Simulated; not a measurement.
# Vibrational modes of YCuTe₂

YCuTe₂ in the trigonal space group P3m1. Drawn is one of the zone-centre modes. The arrows give direction and relative size of each atom's displacement. Modes computed with PBEsol from force constants that density-functional perturbation theory gave on 2 × 2 × 2 wavevectors (a plane-wave cutoff of 420 eV and 10 × 10 × 6 k-points), at the computed lattice constants.

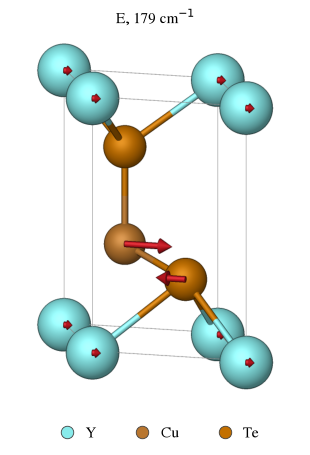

The E mode at 179 cm⁻¹ is twofold, so the motion can also point elsewhere; in it Cu has 54 % of the kinetic energy. For polar vibrations these are the transverse frequencies; the longitudinal partner, which the crystal's own electric field lifts, lies higher.

Whether YCuTe₂ takes this structure at room conditions isn't tested here.

Measured cost: 13 min on 4 threads of Arm Neoverse V2, shared host (DFPT phonons, PBEsol, YCuTe2, 4 atoms, k-mesh 10×10×6, cutoff 420 eV, q-mesh 2×2×2).
